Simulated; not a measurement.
# CaCu$_{4}$As$_{2}$ (charge −0.25): single-point calculation

The run: single-point calculation of CaCu$_{4}$As$_{2}$ (R-3m, 7 atoms in the cell, total charge −0.25). Method and program: DFT PBE, scalar-relativistic, plane waves, PAW, no spin polarisation.

The structure derives from a Materials Project entry. Figures and captions count atoms from 1; the log counts them from 0 in places.

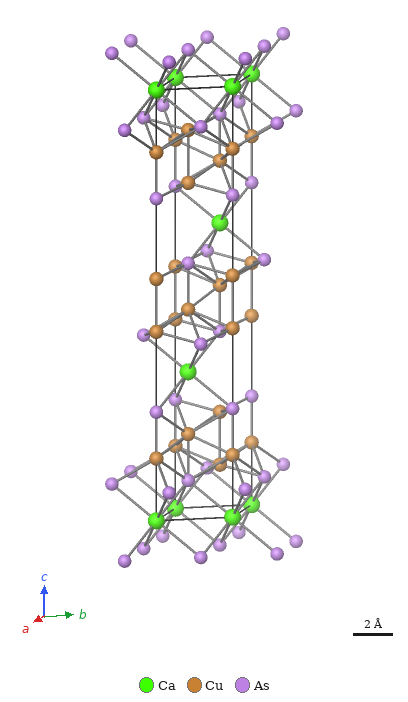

**Figure 1.** The structure as given in the input (ball-and-stick view of the cell 3 times as large as that of the calculation, set on its symmetry axes, seen slightly off an axis; bonded neighbours outside the cell are drawn too). An atom can appear more than once, as a periodic image.

## Input file
```yaml
crystal:
  lattice:
    - [-2.0597807277, 3.5676448728, 0.0]
    - [-4.1195614554, 0.0, 0.0]
    - [-2.0597807277, 1.1892149576, 7.5534594919]
  atoms:
    - { symbol: Ca, position: [0.0, 0.0, 0.0] }
    - { symbol: Cu, position: [0.85545943, 0.85545943, 0.43362171] }
    - { symbol: Cu, position: [0.4386602, 0.4386602, 0.6840194] }
    - { symbol: Cu, position: [0.14454057, 0.14454057, 0.56637829] }
    - { symbol: Cu, position: [0.5613398, 0.5613398, 0.3159806] }
    - { symbol: As, position: [0.7478296, 0.7478296, 0.7565112] }
    - { symbol: As, position: [0.2521704, 0.2521704, 0.2434888] }
total_charge: -0.25
basis:
  ecutwfc: 420
  fft_grid_basis: typed
kpoints:
  mp_grid: { grid: [9, 9, 10] }
hamiltonian:
  xc: pbe
  pseudopotentials: { kind: paw }
scf:
  occupations: { method: gaussian, width: 0.05 }
output:
  forces: true
  stress: true
  eigenvalues: true
  bader: true
  write_density: true
  volumetric_format: npy
```

Machine: 2 threads of Arm Neoverse N1, 98 GiB of memory available, shared host.

Command:
```bash
dft run input.yaml --threads 2 --pin off --max-ram 4096MiB --backend cpu --events-out ev --progress --plain --runs-dir out
```

## What the program printed
```
Warning: crystal.symmetry: narrowed to the stabiliser of the k-point mesh — unitary ops 12 → 4; excluded 8 operations that carry a point of the 9×9×10 mesh (shift [0, 0, 0]) off the mesh (the run samples exactly the mesh kpoints.mp_grid names, as under crystal.symmetry.detect: false, and its converged state has the mesh's symmetry, not the crystal's; ε∞, the Born charges and the force constants of a linear response (`dielectric:` by the response, `phonons.method: dfpt`) are averaged over those of the crystal's operations that the state keeps within a tolerance, where `mesh_tensors`, `unaveraged_element` or `gamma_mean_max_change_ev_ang2` stands beside them; a row that `dielectric.field_direction` solves alone is averaged likewise, with nothing beside; a Γ-centred mesh of equal divisions is mapped onto itself by every operation and keeps the whole group, as does a half-shifted one under kpoints.further_shifts: images)
Engine: dft, aarch64-unknown-linux-gnu
Pseudopotentials: kind: paw
Pseudopotential: Ca, paw, valence charge 10, recommended cutoff 420 eV (normal), Ca.paw
Pseudopotential: Cu, paw, valence charge 19, recommended cutoff 420 eV (normal), Cu.paw
Pseudopotential: As, paw, valence charge 15, recommended cutoff 420 eV (normal), As.paw
Functional definition: PBE
  parameter kappa = 0.804
  parameter beta = 0.06672455060314922
  exchange = pbe_x(kappa = kappa, mu = beta*pi^2/3)
  correlation = pbe_c(beta = beta)
Crystal: 7 atoms, lattice volume = 111.014 Å³
Basis set: ecut = 420 eV, 2161 PW (Γ), exchange–correlation on 60×60×108 points (8 copies of the dense FFT grid, shifted against one another)
Bands: 70, of which v1, the nominal top of the filled ones, is band 58 counted from 1 (57 counted from 0)
Symmetry: 4 space group operations
k-points: 230 of 810
Non-local potential: Ca, projectors of the file, l = 0: 3, l = 1: 2, l = 2: 2
Non-local potential: Cu, projectors of the file, l = 0: 3, l = 1: 2, l = 2: 3, l = 3: 1
Non-local potential: As, projectors of the file, l = 0: 2, l = 1: 2, l = 2: 3, l = 3: 1
PAW form: soft (Blöchl's): semilocal exchange-correlation on the pseudo side does not see the compensation charge
PAW one-centre angular grid: Ca, 110 points (default); XC on 64 Gauss nodes
PAW one-centre angular grid: Cu, 590 points (default); XC on 64 Gauss nodes
PAW one-centre angular grid: As, 590 points (default); XC on 64 Gauss nodes
Initial density: superposition of atomic densities (neutral atoms scaled as one to the charged cell's electrons: chi_scale 0, normalization atom), corrected by the library's trained network
Initial wavefunctions: pseudopotential atomic-orbital guess
Functional: x = pbe(κ = 0.804, μ = 0.2195149727645171), c = pbe(β = 0.06672455060314922)
SCF iter   1: F=—  HF=-38029.019497 eV  |F-HF|=—  |Δ(HF+E_count)|=         —  Δρ=3.52e-2  dr2=1.37e0  ethr=1.77e-3  ⟨swp⟩=6.9  Hψ=63139  notcnv=0  defer=120
preconditioner: auto → Kerker (q_TF=auto, 2.749 Å⁻¹)  [metal: Δε(μ)=0.011 eV  Ē_g=9.327 eV  σ=0.050 eV  W_gap=0.12  n_scr=36 (ndim 8)  ℏωp=27.8 eV  f_vac=0.010  D(μ)=1.30/eV (n_scr^D=2)]
SCF iter   2: F=—  HF=-38028.857282 eV  |F-HF|=—  |Δ(HF+E_count)|=   1.62e-1  Δρ=7.21e-3  dr2=2.85e-1  ethr=1.18e-3  ⟨swp⟩=2.0  Hψ=21089  notcnv=0  defer=1039
SCF iter   3: F=—  HF=-38028.822895 eV  |F-HF|=—  |Δ(HF+E_count)|=   3.44e-2  Δρ=5.42e-3  dr2=1.51e-1  ethr=2.45e-4  ⟨swp⟩=2.0  Hψ=16728  notcnv=0  defer=1048
SCF iter   4: F=—  HF=-38028.808211 eV  |F-HF|=—  |Δ(HF+E_count)|=   1.47e-2  Δρ=2.28e-3  dr2=2.14e-2  ethr=1.30e-4  ⟨swp⟩=2.0  Hψ=18910  notcnv=0  defer=1048
SCF iter   5: F=—  HF=-38028.804716 eV  |F-HF|=—  |Δ(HF+E_count)|=   3.50e-3  Δρ=5.66e-4  dr2=1.70e-3  ethr=1.84e-5  ⟨swp⟩=1.9  Hψ=19994  notcnv=0  defer=1047
SCF iter   6: F=—  HF=-38028.804743 eV  |F-HF|=—  |Δ(HF+E_count)|=   2.65e-5  Δρ=5.19e-4  dr2=2.36e-4  ethr=1.46e-6  ⟨swp⟩=2.0  Hψ=24524  notcnv=0  defer=1047
SCF iter   7: F=—  HF=-38028.804661 eV  |F-HF|=—  |Δ(HF+E_count)|=   8.16e-5  Δρ=1.87e-4  dr2=3.29e-5  ethr=2.03e-7  ⟨swp⟩=2.0  Hψ=26158  notcnv=0  defer=1047
SCF iter   8: F=—  HF=-38028.804670 eV  |F-HF|=—  |Δ(HF+E_count)|=   9.01e-6  Δρ=9.61e-5  dr2=9.82e-6  ethr=2.83e-8  ⟨swp⟩=2.0  Hψ=21696  notcnv=0  defer=1047
SCF iter   9: F=—  HF=-38028.804669 eV  |F-HF|=—  |Δ(HF+E_count)|=   1.31e-6  Δρ=3.58e-5  dr2=2.11e-6  ethr=8.44e-9  ⟨swp⟩=2.0  Hψ=24503  notcnv=0  defer=1047
SCF iter  10: F=—  HF=-38028.804669 eV  |F-HF|=—  |Δ(HF+E_count)|=   1.88e-7  Δρ=1.18e-5  dr2=3.30e-7  ethr=1.82e-9  ⟨swp⟩=2.0  Hψ=24516  notcnv=0  defer=1047
SCF iter  11: F=-38028.804668 eV  HF=-38028.804669 eV  |F-HF|=4.56e-8  |Δ(HF+E_count)|=   2.88e-8  Δρ=6.44e-6  dr2=5.20e-8  ethr=8.60e-11  ⟨swp⟩=9.0  Hψ=67986  notcnv=0
SCF 1 converged in 11 iterations: F = -38028.804668 eV  dr2 = 5.20e-8
  greatest PAW one-centre occupation: 1.000 electrons in one spin orbital (limit 2), on the Cu atom at site 3 (counted from 0), in its partial waves of l = 0
```

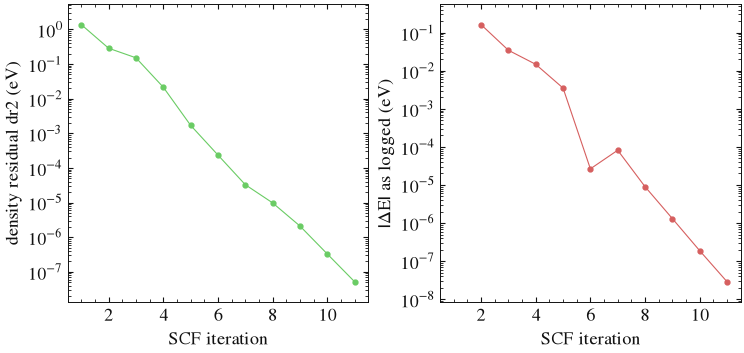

**Figure 2.** Convergence of the self-consistent field: density residual dr2 and size of the energy change against the SCF iteration. The residual falls at every step.

```
SCF converged after 11 iterations
Free energy (F): -38028.804668 eV
Harris-Foulkes:  -38028.804669 eV  (|F-HF|=4.56e-8)
Internal energy: -38028.803656 eV  (E = F + TS)
E sigma→0 (E₀):  -38028.804162 eV
Entropy (-TS):   -0.001013 eV (-0.145 meV/atom)
Fermi energy:    13.801219 eV
--- Per-component energies (eV) ---
  E_band       = -2148.940931
  E_kinetic    = 1692.768367
  E_local      = -27292.450081  (includes V_loc(G=0)·N_el)
  E_nonlocal   = 300.536467
  E_hartree    = 12691.988697
  E_xc         = -657.431146
  E_vxc        = -796.924638  (∫ρ·V_xc dr)
  E_paw        = -11196.357978  (= ΣΔE_a)
  E_vpaw       = -1436.882173  (= ΣTr[D̂ρ^β])
  E_aug_tail   = 0.001081  (compensation charges beyond the density's cutoff)
  E_ewald      = -13567.859064
  E_smearing   = -0.001013  (= −TS)
  E_closure    = -0.000000  (closes the sum)
  E_deformation_potential = -4.910141  (in the stress; not in F)
  Σ components = -38028.804668   (vs F -38028.804668, Δ=0.00e0)
--- Forces (eV/Å), atoms counted from 1 ---
  atom   1  Ca     0.00000000     0.00000000     0.00000000
  atom   2  Cu     0.00114887    -0.00066330     0.04121891
  atom   3  Cu    -0.00077508     0.00044749     0.07277811
  atom   4  Cu    -0.00114887     0.00066330    -0.04121891
  atom   5  Cu     0.00077508    -0.00044749    -0.07277811
  atom   6  As     0.00628766    -0.00363018     0.39997426
  atom   7  As    -0.00628766     0.00363018    -0.39997426
  max |Σ_I F_I| component: 1.11e-16 eV/Å
--- Stress (GPa, compression-positive) ---
        2.130865      -0.001179       0.021971
       -0.001179       2.129504      -0.012685
        0.021971      -0.012685       1.357695
  P = ⅓ Tr σ = 1.8727 GPa (18.727 kbar)
--- Band table (eV; the first three rows and the last of 230) ---
  k-point 0: bands = ["-99.2765", "-99.2759", "-99.1136", "-99.1076", "-56.6908", "-56.6907", "-56.6898", "-56.6896", "-56.5996", "-56.5900", "-56.5514", "-56.5454", "-56.4877", "-56.4876", "-56.4590", "-56.4589", "-27.3472", "-22.0934", "-22.0933", "-22.0897", "-22.0897", "-22.0896", "-22.0895", "-22.0806", "-22.0805", "-22.0804", "-22.0803", "-8.4363", "-8.3593", "-8.3578", "0.8165", "1.7222", "7.0012", "8.7681", "8.7684", "8.9757", "8.9758", "9.4251", "9.6664", "9.6682", "9.6683", "9.9141", "9.9146", "10.6413", "10.6413", "10.7443", "10.8471", "10.9638", "10.9638", "11.2315", "11.2319", "11.2867", "11.2868", "12.9022", "13.4949", "13.4950", "13.9469", "14.2452", "14.2454", "14.9531", "15.0314", "16.1717", "16.1721", "17.5966", "17.5972", "17.6045", "17.6049", "18.7760", "18.7762", "18.9131"]
  k-point 1: bands = ["-99.2765", "-99.2759", "-99.1135", "-99.1076", "-56.6908", "-56.6907", "-56.6898", "-56.6896", "-56.5996", "-56.5900", "-56.5514", "-56.5454", "-56.4877", "-56.4876", "-56.4590", "-56.4589", "-27.3472", "-22.0934", "-22.0933", "-22.0897", "-22.0897", "-22.0896", "-22.0895", "-22.0806", "-22.0805", "-22.0804", "-22.0803", "-8.4363", "-8.3593", "-8.3578", "0.8319", "1.6985", "7.0502", "8.7615", "8.7617", "8.9840", "8.9842", "9.3198", "9.6666", "9.6667", "9.7398", "9.9145", "9.9150", "10.6451", "10.6451", "10.7231", "10.8526", "10.9594", "10.9594", "11.2316", "11.2321", "11.2859", "11.2860", "12.7744", "13.4996", "13.4996", "14.0435", "14.2370", "14.2372", "14.8889", "15.2051", "16.1857", "16.1861", "17.3498", "17.3502", "17.8791", "17.8795", "18.7490", "18.7737", "18.7738"]
  k-point 2: bands = ["-99.2765", "-99.2759", "-99.1135", "-99.1076", "-56.6908", "-56.6907", "-56.6898", "-56.6896", "-56.5996", "-56.5900", "-56.5514", "-56.5453", "-56.4877", "-56.4876", "-56.4590", "-56.4589", "-27.3472", "-22.0934", "-22.0933", "-22.0897", "-22.0897", "-22.0896", "-22.0895", "-22.0806", "-22.0805", "-22.0804", "-22.0803", "-8.4364", "-8.3593", "-8.3578", "0.8762", "1.6327", "7.1896", "8.7461", "8.7463", "9.0040", "9.0041", "9.1136", "9.6622", "9.6623", "9.8539", "9.9156", "9.9160", "10.6557", "10.6557", "10.6684", "10.8605", "10.9474", "10.9474", "11.2321", "11.2326", "11.2839", "11.2840", "12.5272", "13.5121", "13.5122", "14.2153", "14.2158", "14.2160", "14.8457", "15.5511", "16.2108", "16.2113", "17.1962", "17.1965", "18.0419", "18.0421", "18.4112", "18.8633", "18.8637"]
  k-point 229: bands = ["-99.2764", "-99.2758", "-99.1115", "-99.1098", "-56.6915", "-56.6906", "-56.6900", "-56.6898", "-56.6010", "-56.5904", "-56.5498", "-56.5479", "-56.4893", "-56.4775", "-56.4665", "-56.4567", "-27.3418", "-22.0928", "-22.0928", "-22.0901", "-22.0897", "-22.0894", "-22.0894", "-22.0805", "-22.0805", "-22.0800", "-22.0799", "-8.4454", "-8.4101", "-8.3840", "2.0722", "2.2598", "7.0953", "7.1427", "8.5269", "8.8162", "9.1618", "9.5049", "9.6904", "9.9257", "9.9468", "10.0265", "10.0720", "10.1769", "10.2457", "10.6070", "10.7109", "10.7572", "10.8849", "11.0387", "11.0614", "11.1272", "11.1719", "11.2257", "11.4387", "11.4538", "11.8472", "12.7227", "15.0280", "15.2934", "16.0223", "16.5198", "17.1847", "17.4291", "17.8866", "17.9872", "18.8637", "19.5674", "20.3453", "20.9065"]
--- Bader charges: 7 sites ---
  site symbol  charge [e]  shift [e]
     0     Ca      1.3178     0.0001
     1     Cu      0.0979     0.0014
     2     Cu     -0.0121     0.0027
     3     Cu      0.0978     0.0014
     4     Cu     -0.0121     0.0027
     5     As     -0.8697     0.0040
     6     As     -0.8697     0.0040
  estimated error of the sums over rays = 7.4e-4 e
```

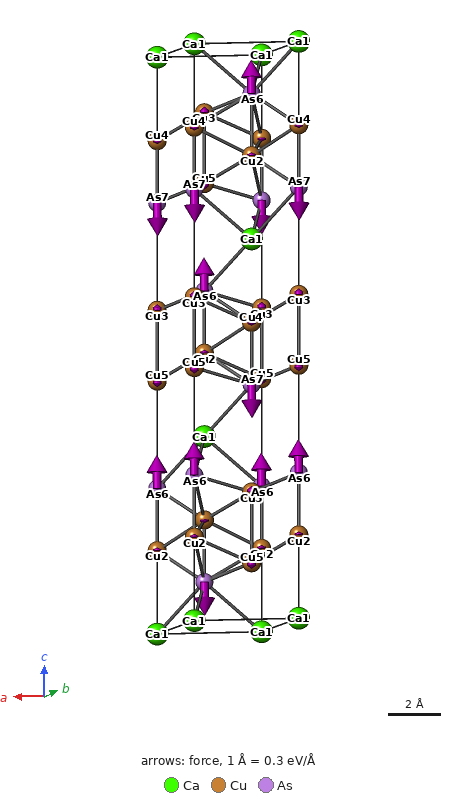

**Figure 3.** Forces on the atoms as pink arrows (ball-and-stick view of the cell 3 times as large as that of the calculation, set on its symmetry axes, seen at an oblique angle; atoms are numbered from 1 in the order of the input). The largest act on As6, As7 (0.40 eV/Å). The geometry is not a stationary point of this energy.

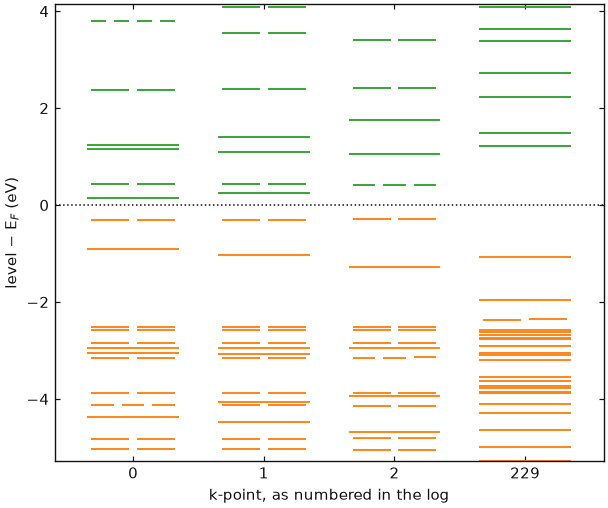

**Figure 4.** Kohn–Sham levels near the Fermi level (dotted) at the few k-points that the log prints; levels within 0.02 eV of each other stand side by side. The system is metallic on the full mesh.

## Summary

| quantity | value |
| --- | --- |
| outcome | converged |
| space group (tolerance 0.01 Å) | R-3m (166) |
| electrons treated | 116.250 |
| free energy | −38028.8047 eV |
| Fermi energy | 13.801 eV |
| gap on the k-point mesh | none (metallic) |
| pressure | 1.87 GPa |
| largest force (length of the vector) | 0.400 eV/Å |
| wall time | 2.9 min (CPU time 5.6 min) |
| peak memory | 1.3 GiB |

## Notes

The program warns: the k-point mesh lowers the symmetry that the run can use. The cell is charged and computed with a neutralising background, so its energy and pressure depend on the cell and aren't those of a real crystal.
